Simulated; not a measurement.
# Magnetic state of EuAsPt from several starts, part 2 of 2

Wanted: the moments of EuAsPt and the energy of each order that was tried.

Plane-wave spin-polarised DFT; first run at LDA with U = 6 eV on Eu f; each input names its own settings.

So far, largest site moment (μB): step 2 (order 1, typed as ferro ++) 6.89.

## (4) Order 3, typed as antiferro +−

Level of this step: LDA with U = 6 eV on Eu f; plane-wave spin-polarised DFT, collinear, default PAW files, self-consistent single point.

A self-consistent run from these starting moments shows which magnetic state they lead to.

input.yaml

```yaml
crystal:
  lattice:
    - [-2.1158131556, 2.1158131556, 7.4732050028]
    - [2.1158131556, -2.1158131556, 7.4732050028]
    - [2.1158131556, 2.1158131556, -7.4732050028]
  atoms:
    - { symbol: Eu, position: [0.74953758, 0.74953758, 0.0], spin: 7.0 }
    - { symbol: Eu, position: [0.49953758, 0.99953758, 0.5], spin: -7.0 }
    - { symbol: As, position: [0.33150603, 0.33150603, 0.0] }
    - { symbol: As, position: [0.08150603, 0.58150603, 0.5] }
    - { symbol: Pt, position: [0.91603045, 0.41603045, 0.5] }
    - { symbol: Pt, position: [0.16603045, 0.16603045, 0.0] }
magnetization:
  spin_polarized: true
kpoints:
  mp_grid: { grid: [14, 14, 14] }
hamiltonian:
  xc: lda
  hubbard:
    sites: [{ species: Eu, l: f, u_eff: 6.0 }]
    projectors: ortho-atomic
scf:
  occupations: { method: fermi_dirac, width: 0.1 }
  lower_state_search: "off"
checkpoint:
  write: ground.run
  compress: false
  write_wavefunctions: false
  write_every: 100000
```

The run is started by

```
dft run input.yaml --threads 8 --pin off --max-ram 15360MiB --backend cpu --events-out ev --progress --plain --runs-dir out
```

Numbers of over 12 decimals in the logs are rounded to 6 here.

What it wrote:

```text
[...]
Crystal: 6 atoms, lattice volume = 133.820 Å³
Basis set: ecut = 420 eV, 2585 PW (Γ), FFT grids on a1+a3, a2+a3, a3
Bands: 69, of which v1, the nominal top of the filled ones, is band 50 counted from 1 (49 counted from 0)
Symmetry: 4 space group operations
[...]
k-points: 428 of 2744 (time reversal used)
[...]
Per-site moments (μB) at R_I (Å): [(6.894368, 1.333740), (-6.894371, 1.333740), (-0.00606045, 1.016516), (0.00606024, 1.016516), (0.00836414, 1.016516), (-0.00836472, 1.016516)]
Free energy (F): -51174.342678 eV
[...]
Internal energy: -51174.260532 eV  (E = F + TS)
E sigma→0 (E₀):  -51174.301605 eV
Entropy (-TS):   -0.082146 eV (-13.691 meV/atom)
Fermi energy:    13.839966 eV
[...]
Occupation matrices written to <dir>
[key lines of the parts left out:]
SCF converged after 15 iterations
Magnetization: -0.0000 μB (50.0000 up, 50.0000 down)
```

Elapsed: 1.8 min, on 8 threads of Intel Xeon 6975P-C (Granite Rapids), shared host; peak memory 6.1 GiB.

Site moment by atom:

```
atom  site moment (μB)
 Eu1              6.89
 Eu2             -6.89
 As3             -0.01
 As4              0.01
 Pt5              0.01
 Pt6             -0.01
```

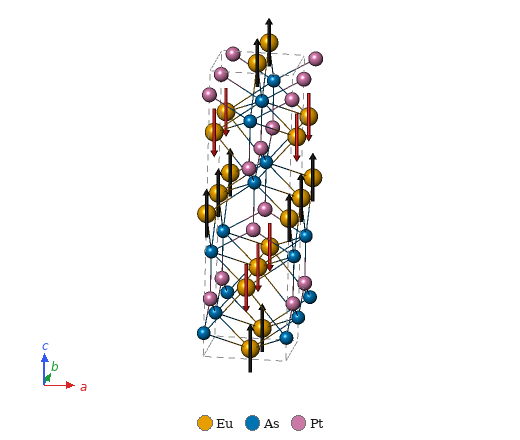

Site moment as arrows, the longest 6.89 μB. Up and down stand for the sign. Arrows give size and sign along the axis of quantisation, drawn up and down the page. The two directions have two colours. 1×2×1 conventional cells are drawn. Some periodic images of atoms are drawn too.

The run ends antiferromagnetic, with moments up to 6.89 μB.

## (5) Order 4, typed as antiferro q=(0,1/2,0) +−+−

The density is converged from the given moments; the state reached depends on that start.

The cell is doubled to 12 atoms to hold this order.

input.yaml, the sections that differ from step 4:

```yaml
crystal:
  lattice:
    - [-2.1158131556, 2.1158131556, 7.4732050028]
    - [4.2316263112, -4.2316263112, 14.9464100056]
    - [2.1158131556, 2.1158131556, -7.4732050028]
  atoms:
    - { symbol: Eu, position: [0.74953758, 0.37476879, 0.0], spin: 7.0 }
    - { symbol: Eu, position: [0.74953758, 0.87476879, 0.0], spin: -7.0 }
    - { symbol: Eu, position: [0.49953758, 0.49976879, 0.5], spin: 7.0 }
    - { symbol: Eu, position: [0.49953758, 0.99976879, 0.5], spin: -7.0 }
    - { symbol: As, position: [0.33150603, 0.165753015, 0.0] }
    - { symbol: As, position: [0.33150603, 0.665753015, 0.0] }
    - { symbol: As, position: [0.08150603, 0.290753015, 0.5] }
    - { symbol: As, position: [0.08150603, 0.790753015, 0.5] }
    - { symbol: Pt, position: [0.91603045, 0.208015225, 0.5] }
    - { symbol: Pt, position: [0.91603045, 0.708015225, 0.5] }
    - { symbol: Pt, position: [0.16603045, 0.083015225, 0.0] }
    - { symbol: Pt, position: [0.16603045, 0.583015225, 0.0] }
kpoints:
  mp_grid: { grid: [14, 7, 14] }
# magnetization, hamiltonian, scf, checkpoint: as in step 4
```

What it wrote:

```text
[...]
Crystal: 12 atoms, lattice volume = 267.640 Å³
Basis set: ecut = 420 eV, 5215 PW (Γ), FFT grids on a1+a3, a2+2a3, a3
Bands: 137, of which v1, the nominal top of the filled ones, is band 100 counted from 1 (99 counted from 0)
Symmetry: 2 space group operations
[...]
k-points: 372 of 1372 (time reversal used)
[...]
Free energy (F): -102348.689275 eV
[...]
Internal energy: -102348.526278 eV  (E = F + TS)
E sigma→0 (E₀):  -102348.607776 eV
Entropy (-TS):   -0.162997 eV (-13.583 meV/atom)
Fermi energy:    13.840515 eV
[...]
Occupation matrices written to <dir>
[key lines of the parts left out:]
SCF converged after 15 iterations
Magnetization: 0.0000 μB (100.0000 up, 100.0000 down)
```

Run time: 6.3 min. Hardware: 8 threads; peak memory 14 GiB; 38 min of CPU time.

The run ends antiferromagnetic, with moments up to 6.90 μB, 0.328 meV an atom below the first run in free energy.

## (6) Start 5: antiferro q=(1/2,1/2,1/2) +−+−

The cell is doubled to 12 atoms to hold this order.

This run holds the same structure in another cell (a 8.050 → 16.100 Å, b 16.100 → 14.946 Å, c 8.050 → 4.232 Å, α 149.5 → 90.0°, β 149.5 → 74.8°, γ 43.6 → 21.8°).

input.yaml, the sections that differ from step 5:

```yaml
crystal:
  lattice:
    - [-4.2316263112, 4.2316263112, 14.9464100056]
    - [0.0, 0.0, 14.9464100056]
    - [0.0, 4.2316263112, 0.0]
  atoms:
    - { symbol: Eu, position: [0.0, 0.74953758, 0.0], spin: 7.0 }
    - { symbol: Eu, position: [0.5, 0.74953758, 0.0], spin: -7.0 }
    - { symbol: Eu, position: [0.5, 0.99953758, 0.5], spin: 7.0 }
    - { symbol: Eu, position: [0.0, 0.99953758, 0.5], spin: -7.0 }
    - { symbol: As, position: [0.0, 0.33150603, 0.0] }
    - { symbol: As, position: [0.5, 0.33150603, 0.0] }
    - { symbol: As, position: [0.5, 0.58150603, 0.5] }
    - { symbol: As, position: [0.0, 0.58150603, 0.5] }
    - { symbol: Pt, position: [0.0, 0.41603045, 0.5] }
    - { symbol: Pt, position: [0.5, 0.41603045, 0.5] }
    - { symbol: Pt, position: [0.0, 0.16603045, 0.0] }
    - { symbol: Pt, position: [0.5, 0.16603045, 0.0] }
kpoints:
  mp_grid: { grid: [7, 14, 14] }
# magnetization, hamiltonian, scf, checkpoint: as in step 5
```

What it wrote:

```text
[...]
Crystal: 12 atoms, lattice volume = 267.640 Å³
Basis set: ecut = 420 eV, 5161 PW (Γ), FFT grids on a1−a2−a3, a2, a3
Bands: 137, of which v1, the nominal top of the filled ones, is band 100 counted from 1 (99 counted from 0)
Symmetry: 4 space group operations
[...]
k-points: 256 of 1372 (time reversal used)
[...]
Free energy (F): -102348.685226 eV
[...]
Internal energy: -102348.520328 eV  (E = F + TS)
E sigma→0 (E₀):  -102348.602777 eV
Entropy (-TS):   -0.164898 eV (-13.742 meV/atom)
Fermi energy:    13.839363 eV
[...]
Occupation matrices written to <dir>
[key lines of the parts left out:]
SCF converged after 17 iterations
Magnetization: 0.0000 μB (100.0000 up, 100.0000 down)
```

The job ended after 2.8 min (8 threads; peak memory 12 GiB).

The run ends antiferromagnetic, with moments up to 6.89 μB.

## (7) Ranking

Lowest of the starts tried; no proof of the ground state. Ranking, by row:

```
                   typed order        final state  order kept  energy over the lowest (meV an atom)  energy (meV a magnetic atom)  largest moment (μB)  net moment (μB a cell)  atoms
    antiferro q=(0,1/2,0) +-+-  antiferromagnetic         yes                                     0                             0                6.897                       0     12
                  antiferro +-  antiferromagnetic         yes                                 0.327                          0.98                6.894                       0      6
                      ferro ++      ferromagnetic         yes                                 0.328                         0.984                6.891                   13.96      6
antiferro q=(1/2,1/2,1/2) +-+-  antiferromagnetic         yes                                 0.337                         1.012                6.894                       0     12
```

## (8) Outcome

```
lowest state found                : antiferromagnetic (typed antiferro q=(0,1/2,0) +−+−)
largest site moment in that state : 6.90 μB
net moment a cell in that state   : 0 μB
next state                        : antiferromagnetic, 0.980 meV a magnetic atom higher
```

**Reading.** Of the runs that finished, the antiferromagnetic state from the start «antiferro q=(0,1/2,0) +−+−» lies lowest, with moments up to 6.90 μB, 0.98 meV a magnetic atom below the next, another antiferromagnetic state. The two lowest states lie so close that the mesh, the functional or spin–orbit coupling could swap them. The moments on Eu change by no more than 1 % between the orders, so they keep their size. Not in the ranking, since the run did not finish: «antiferro q=(0,0,1/2) +−+−». These are free energies at a smearing of 0.1 eV; extrapolated to zero width the step to the next state is 1.14 meV a magnetic atom.

**Limits.** Only free energies at a smearing of 0.1 eV are compared; with states at the Fermi level the differences shift at zero width. Only 4 distinct end states were reached, which is no proof of the ground state: further patterns and wavevectors are not in the ranking. Computed site moments are spin alone, and a bulk measurement is set against the net moment of the parallel state; measured ones hold the orbital part as well. The cell is a computed entry of a database, at its computed volume; whether it is the phase that this substance takes at low temperature was not checked, so the results belong to this structure alone. The program's own search for lower states was off in the run that this rests on. The 4f shell is half filled, so it carries no orbital moment to first order.

Computed beside measured:

| quantity | measured | LDA with U = 6 eV on Eu f |
| --- | --- | --- |
| moment (net of the parallel state, a Eu) (μB) | 7 | 6.98 (-0.3 %) |

Measured values from arxiv:2111.03879 (2021).

How well it matches: The moment is off by -0.3 %. No cell relaxation is part of this session.

[Logs and program files are shortened in this print: banners, set-up blocks, solver, clock and traceback lines can be left out without a mark of their own.]

[Logs are printed without paths, hosts, clocks, repeated set-up lines and the standing remarks that a program may print on its own settings, such as how far it seeks lower states.]

[Hosts, paths, dates, database ids (printed as entryN), source tags and the programs' standing remarks are cut or masked in the printed files.]

[Where a cell is said to come from a database of computed structures, the database is the Materials Project.]
